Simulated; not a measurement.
Single-point calculation, with input and output: Zr2Zn

System: Zr2Zn (I4/mmm, 6 atoms in the cell).
Method: DFT, LDA, all-electron LAPW, scalar-relativistic, no spin polarisation.

The structure derives from a Materials Project entry. It belongs to a series of runs on one base structure; here: ground state by LAPW. Figures and captions count atoms from 1; the log counts them from 0 in places.

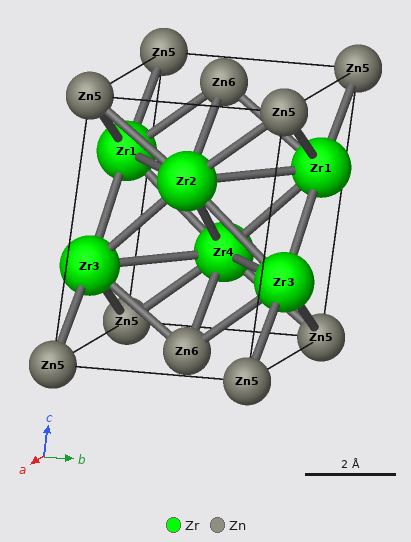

Figure 1. The structure (ball-and-stick view of the reduced cell, seen slightly off an axis; atoms are numbered from 1 in the order of the input). An atom can appear more than once, as a periodic image.

Input file:
```yaml
crystal:
  lattice:
    - [-1.64365046, 1.64365046, 5.669754]
    - [1.64365046, -1.64365046, 5.669754]
    - [3.28730092, 3.28730092, -11.339508]
  atoms:
    - { symbol: Zr, position: [0.65613787, 0.65613787, 0.0] }
    - { symbol: Zr, position: [0.65613787, 0.65613787, 0.5] }
    - { symbol: Zr, position: [0.34386213, 0.34386213, 0.0] }
    - { symbol: Zr, position: [0.34386213, 0.34386213, 0.5] }
    - { symbol: Zn, position: [0.0, 0.0, 0.0] }
    - { symbol: Zn, position: [0.0, 0.0, 0.5] }
kpoints:
  mp_grid: { grid: [8, 8, 8] }
scf:
  occupations: { method: fermi_dirac, width: 0.0816 }
hamiltonian:
  xc: lda
  pseudopotentials: { kind: all_electron, lapw: { basis_error: 0.001 } }
output:
  forces: true
  stress: true
  eigenvalues: true
```

Hardware: 2 threads of Intel Xeon (Sapphire Rapids), 64 GiB of memory available, shared host.

Command:
```bash
dft run input.yaml --threads 2 --pin off --max-ram 5120MiB --backend cpu --events-out ev --progress --plain --runs-dir out
```

Output:
```
LAPW: plane waves up to 7.372 Å⁻¹, error target 1.0e-3 eV per atom; small_component_spin mean_spin; Zn in spheres of 1.476 Å, 20 of its electrons in bands, Dirac shells []; Zr in spheres of 1.446 Å, 28 of its electrons in bands, Dirac shells [] (how accurate: hamiltonian.pseudopotentials.lapw.basis_error, Limitations)
Engine: dft, x86_64-unknown-linux-gnu
Pseudopotentials: kind: all_electron
Pseudopotential: Zr, LAPW, valence charge 28, lapw/all_electron/scalar/gaussian/Zr, Koelling and Harmon's equation, gaussian nucleus
Pseudopotential: Zn, LAPW, valence charge 20, lapw/all_electron/scalar/gaussian/Zn, Koelling and Harmon's equation, gaussian nucleus
Functional definition: SPW92
  exchange = slater_x
  correlation = pw_c
Crystal: 6 atoms, lattice volume = 122.539 Å³
Basis set: ecut = 207.04668583199305 eV, 823 PW (Γ), FFT grids on a1+a2+a3, a2, −a1+a2, exchange–correlation at level 2
Bands: 92, of which v1, the nominal top of the filled ones, is band 76 counted from 1 (75 counted from 0)
Symmetry: 16 space group operations
Space group: I4/mmm (ITA 139), of the structure as read, at distance tolerance 5.0e-5 Å
k-points: 105 of 512
Non-local potential: Zr, projectors of the file, none
Non-local potential: Zn, projectors of the file, none
Initial density: superposition of atomic densities (chi_scale 0.1, normalization cell, long waves kept (reshape's long-wave potential 0.02 eV rms))
Initial wavefunctions: plane waves of lowest kinetic energy (no species holds an atomic orbital)
Functional: x = slater, c = lda
iter 1 solved again at ethr=2.58e-3 eV; its pass at ethr=1.00e-1 eV (dr2=3.92e0 eV) is discarded
SCF iter   1: F=—  HF=-488886.940115 eV  |F-HF|=—  |Δ(HF+E_count)|=         —  Δρ=2.74e-2  dr2=3.92e0  ethr=2.58e-3  ⟨swp⟩=2.0  Hψ=59536  notcnv=0
preconditioner: auto → Kerker (q_TF=auto, 2.828 Å⁻¹)  [metal: Δε(μ)=0.018 eV  Ē_g=6.428 eV  σ=0.082 eV  W_gap=0.05  n_scr=42 (ndim 8)  ℏωp=21.2 eV  f_vac=0.000  D(μ)=6.68/eV (n_scr^D=66)]
SCF iter   2: F=—  HF=-488886.279541 eV  |F-HF|=—  |Δ(HF+E_count)|=   6.61e-1  Δρ=1.58e-2  dr2=9.63e-1  ethr=2.58e-3  ⟨swp⟩=2.0  Hψ=29299  notcnv=0
SCF iter   3: F=—  HF=-488885.447967 eV  |F-HF|=—  |Δ(HF+E_count)|=   8.32e-1  Δρ=1.45e-2  dr2=1.16e0  ethr=6.34e-4  ⟨swp⟩=2.0  Hψ=28906  notcnv=0
SCF iter   4: F=—  HF=-488885.241294 eV  |F-HF|=—  |Δ(HF+E_count)|=   2.07e-1  Δρ=7.11e-3  dr2=2.87e-1  ethr=6.34e-4  ⟨swp⟩=2.0  Hψ=26985  notcnv=0
iter 5 solved again at ethr=3.09e-6 eV; its pass at ethr=1.89e-4 eV (dr2=4.69e-3 eV) is discarded
SCF iter   5: F=—  HF=-488885.184936 eV  |F-HF|=—  |Δ(HF+E_count)|=         —  Δρ=1.26e-3  dr2=4.67e-3  ethr=3.09e-6  ⟨swp⟩=2.0  Hψ=49714  notcnv=0
the basis was enlarged: its passes take 595.4 KiB over the memory plan, 2 of 2 planned eigensolver slots
SCF iter   6: F=—  HF=-488885.181538 eV  |F-HF|=—  |Δ(HF+E_count)|=   3.40e-3  Δρ=5.89e-4  dr2=6.76e-4  ethr=3.07e-6  ⟨swp⟩=2.9  Hψ=29299  notcnv=0
SCF iter   7: F=—  HF=-488885.181312 eV  |F-HF|=—  |Δ(HF+E_count)|=   2.26e-4  Δρ=2.80e-4  dr2=1.43e-4  ethr=4.45e-7  ⟨swp⟩=2.0  Hψ=29096  notcnv=0
SCF iter   8: F=—  HF=-488885.181295 eV  |F-HF|=—  |Δ(HF+E_count)|=   1.63e-5  Δρ=9.71e-5  dr2=2.29e-5  ethr=9.44e-8  ⟨swp⟩=2.0  Hψ=29092  notcnv=0
SCF iter   9: F=—  HF=-488885.181286 eV  |F-HF|=—  |Δ(HF+E_count)|=   9.14e-6  Δρ=2.73e-5  dr2=2.98e-6  ethr=1.51e-8  ⟨swp⟩=2.0  Hψ=29093  notcnv=0
SCF iter  10: F=—  HF=-488885.181286 eV  |F-HF|=—  |Δ(HF+E_count)|=   6.37e-7  Δρ=1.09e-5  dr2=2.10e-7  ethr=1.96e-9  ⟨swp⟩=2.0  Hψ=29092  notcnv=0
SCF iter  11: F=-488885.181286 eV  HF=-488885.181286 eV  |F-HF|=6.00e-9  |Δ(HF+E_count)|=   3.90e-9  Δρ=1.80e-6  dr2=5.56e-9  ethr=1.38e-10  ⟨swp⟩=2.0  Hψ=29092  notcnv=0
SCF 1 converged in 11 iterations: F = -488885.181286 eV  dr2 = 5.56e-9
```

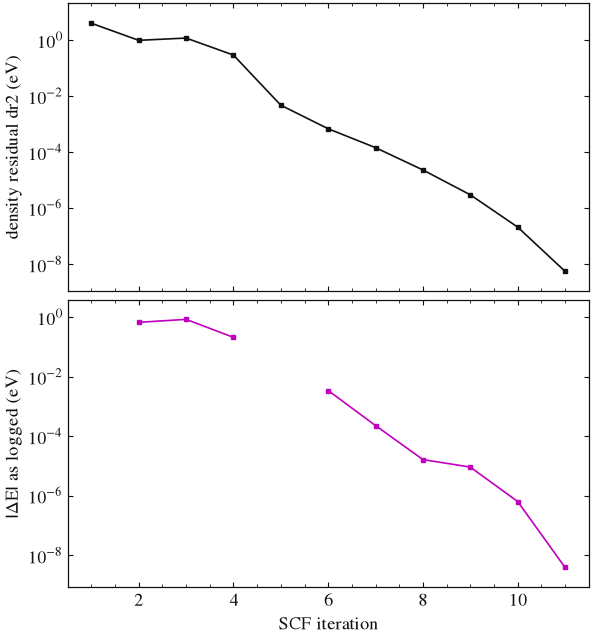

Figure 2. Convergence of the self-consistent field: density residual dr2 and size of the energy change against the SCF iteration. The residual falls almost steadily, with no more than small rises.

```
SCF converged after 11 iterations
Free energy (F): -488885.181286 eV
Harris-Foulkes:  -488885.181286 eV  (|F-HF|=6.00e-9)
Internal energy: -488885.040095 eV  (E = F + TS)
E sigma→0 (E₀):  -488885.110690 eV
Entropy (-TS):   -0.141190 eV (-23.532 meV/atom)
Fermi energy:    15.008557 eV
--- Per-component energies (eV) ---
  E_band       = -14620.858955
  E_kinetic    = 503380.006959
  E_xc         = -15762.853610
  E_electrostatic = -976502.193444  (all electrons and nuclei)
  E_smearing   = -0.141190  (= −TS)
  E_closure    = 0.000000  (closes the sum)
  E_atoms      = -488848.108534  (free atoms, spherical and without spin; not in F)
  Σ components = -488885.181286   (vs F -488885.181286, Δ=0.00e0)
  Basis errors (estimates in eV, not in F): energy 2.4e-4 per atom: plane waves 2.2e-4 (1.2e-4 summed), levels above the bands 1.6e-31, relativity 4.3e-9, radial functions 2.8e-5, core shells 2.7e-7; eigenvalues (radial functions only) 9.8e-7; not estimated: angular momenta, meshes, grids; target (lapw.basis_error) 1.0e-3; muffin-tin radii Zn 1.476 Å, Zr 1.446 Å
--- Forces (eV/Å), atoms counted from 1 ---
  atom   1  Zr     0.00000000     0.00000000     0.00229869
  atom   2  Zr     0.00000000     0.00000000     0.00229869
  atom   3  Zr     0.00000000     0.00000000    -0.00229869
  atom   4  Zr     0.00000000    -0.00000000    -0.00229869
  atom   5  Zn    -0.00000000    -0.00000000    -0.00000000
  atom   6  Zn    -0.00000000    -0.00000000    -0.00000000
  max |Σ_I F_I| component: 4.16e-17 eV/Å
--- Stress (GPa, compression-positive) ---
       -6.757468       0.023179       0.000000
        0.023179      -6.757468       0.000000
        0.000000       0.000000      -6.716813
  P = ⅓ Tr σ = -6.7439 GPa (-67.439 kbar)
--- Band table (eV; the first three rows and the last of 105) ---
  k-point 0: bands = ["-296.1308", "-296.1308", "-296.1308", "-296.1308", "-296.1305", "-296.1305", "-296.1305", "-296.1305", "-296.1218", "-296.1218", "-296.1218", "-296.1218", "-153.9495", "-153.9495", "-153.9495", "-153.9495", "-153.9392", "-153.9392", "-153.9392", "-153.9392", "-153.9387", "-153.9387", "-153.9387", "-153.9387", "-153.9357", "-153.9357", "-153.9357", "-153.9357", "-153.9355", "-153.9355", "-153.9355", "-153.9355", "-110.2393", "-110.2392", "-64.8574", "-64.8572", "-64.8565", "-64.8563", "-64.8480", "-64.8479", "-33.7377", "-33.6178", "-33.6114", "-33.6046", "-12.0929", "-12.0814", "-12.0751", "-11.7492", "-11.7468", "-11.7332", "-11.6571", "-11.6566", "-11.6483", "-11.5028", "-11.4442", "-11.4437", "7.6144", "7.6893", "7.6935", "7.7901", "7.7953", "7.9099", "7.9406", "7.9407", "7.9621", "7.9989", "8.1804", "11.4415", "11.7656", "12.4791", "12.5939", "13.3590", "13.4740", "13.7247", "14.1312", "15.0973", "15.7232", "16.1559", "16.6792", "16.6797", "16.9472", "17.2776", "17.2780", "17.7711", "18.1146", "18.2335", "18.5797", "18.9803", "19.3064", "19.9161", "20.0997", "20.1382"]
  k-point 1: bands = ["-296.1308", "-296.1308", "-296.1308", "-296.1308", "-296.1305", "-296.1305", "-296.1305", "-296.1305", "-296.1218", "-296.1218", "-296.1218", "-296.1218", "-153.9495", "-153.9495", "-153.9495", "-153.9495", "-153.9392", "-153.9392", "-153.9392", "-153.9392", "-153.9387", "-153.9387", "-153.9387", "-153.9387", "-153.9357", "-153.9357", "-153.9357", "-153.9357", "-153.9355", "-153.9355", "-153.9355", "-153.9355", "-110.2393", "-110.2392", "-64.8574", "-64.8572", "-64.8565", "-64.8563", "-64.8480", "-64.8479", "-33.7329", "-33.6173", "-33.6162", "-33.6050", "-12.0819", "-12.0684", "-12.0658", "-11.7635", "-11.7502", "-11.7355", "-11.6834", "-11.6739", "-11.6105", "-11.4855", "-11.4652", "-11.4559", "7.6976", "7.7001", "7.7084", "7.7954", "7.7963", "7.9325", "7.9339", "7.9637", "7.9643", "7.9955", "8.1568", "11.2171", "11.9067", "12.6105", "12.8521", "13.4517", "13.5520", "13.7063", "14.1686", "15.0722", "15.4073", "16.1838", "16.3804", "16.4936", "16.6006", "17.2853", "17.4457", "17.5196", "18.4750", "18.4843", "18.7882", "18.7988", "18.8417", "19.1967", "19.8033", "21.3352"]
  k-point 2: bands = ["-296.1308", "-296.1308", "-296.1308", "-296.1308", "-296.1305", "-296.1305", "-296.1305", "-296.1305", "-296.1218", "-296.1218", "-296.1218", "-296.1218", "-153.9495", "-153.9495", "-153.9495", "-153.9495", "-153.9392", "-153.9392", "-153.9392", "-153.9392", "-153.9387", "-153.9387", "-153.9387", "-153.9387", "-153.9357", "-153.9357", "-153.9357", "-153.9357", "-153.9355", "-153.9355", "-153.9355", "-153.9355", "-110.2393", "-110.2392", "-64.8573", "-64.8571", "-64.8566", "-64.8564", "-64.8480", "-64.8479", "-33.7193", "-33.6300", "-33.6158", "-33.6064", "-12.0538", "-12.0507", "-12.0212", "-11.8017", "-11.7487", "-11.7355", "-11.7213", "-11.7034", "-11.5507", "-11.5240", "-11.4894", "-11.4598", "7.7317", "7.7520", "7.8024", "7.8105", "7.8169", "7.9102", "7.9156", "7.9521", "7.9666", "8.0926", "8.2686", "10.7563", "12.3067", "12.9612", "13.3318", "13.6383", "13.7104", "13.7712", "14.2659", "14.8380", "14.9733", "15.9000", "16.1772", "16.2864", "16.4104", "16.7299", "17.1561", "17.3477", "17.7136", "18.3701", "18.3924", "19.1200", "19.1661", "19.4412", "19.5346", "22.4020"]
  k-point 104: bands = ["-296.1308", "-296.1308", "-296.1308", "-296.1308", "-296.1305", "-296.1305", "-296.1305", "-296.1305", "-296.1218", "-296.1218", "-296.1218", "-296.1218", "-153.9495", "-153.9495", "-153.9495", "-153.9495", "-153.9392", "-153.9392", "-153.9392", "-153.9392", "-153.9387", "-153.9387", "-153.9387", "-153.9387", "-153.9357", "-153.9357", "-153.9357", "-153.9357", "-153.9355", "-153.9355", "-153.9355", "-153.9355", "-110.2392", "-110.2392", "-64.8569", "-64.8569", "-64.8568", "-64.8568", "-64.8479", "-64.8479", "-33.6676", "-33.6676", "-33.6181", "-33.6181", "-11.9525", "-11.9525", "-11.8836", "-11.8836", "-11.8687", "-11.8687", "-11.6249", "-11.6249", "-11.5863", "-11.5863", "-11.5311", "-11.5311", "7.8454", "7.8454", "7.8542", "7.8542", "7.8606", "7.8606", "7.9069", "7.9069", "7.9200", "7.9200", "9.8343", "9.8343", "12.4276", "12.4276", "13.6962", "13.6962", "13.9838", "13.9838", "14.5224", "14.5224", "14.7557", "14.7557", "16.1525", "16.1525", "16.4617", "16.4617", "16.9892", "16.9892", "17.5924", "17.5924", "19.1542", "19.1542", "19.3089", "19.3089", "20.7950", "20.7950"]
```

Key numbers:

- outcome: converged
- space group (tolerance 0.01 Å): I4/mmm (139)
- electrons in bands (core shells apart): 152
- free energy: −488885.1813 eV
- Fermi energy: 15.009 eV
- pressure: −6.74 GPa
- largest force (length of the vector): 0.002 eV/Å
- wall time: 97 s (CPU time 3.2 min)
- peak memory: 1.7 GiB

Notes:

The cell is under a tension of 6.7 GPa at this level, so it is not at its equilibrium volume.
